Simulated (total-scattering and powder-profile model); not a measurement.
# What X-rays and neutrons weigh differently in CoNiP

CoNiP in the hexagonal space group P6̄2m, a = 5.747 Å and c = 3.314 Å (computed by DFT). Both functions were computed from this structure, cut at Q = 25 Å⁻¹.

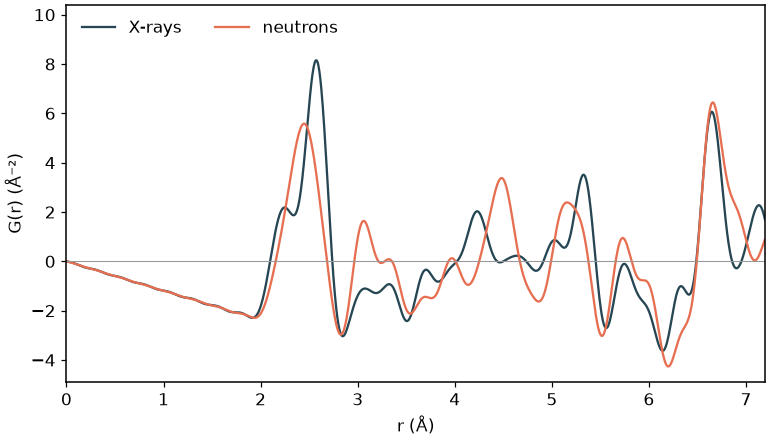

Every pair of atoms contributes at the same distance to both curves, but not with the same weight, since it counts by the product of what both atoms scatter. Ni–Ni pairs, nearest at 3.06 Å, have a weight of 1.44 with X-rays and 2.97 with neutrons (1 would be a pair of average scatterers). X-rays weigh atoms by their electrons (Ni 28, Co 27 and P 15), neutrons by nuclear scattering lengths (Ni 10.3 fm, Co 2.5 fm and P 5.1 fm). The run says nothing on whether this crystal structure is the stable one.
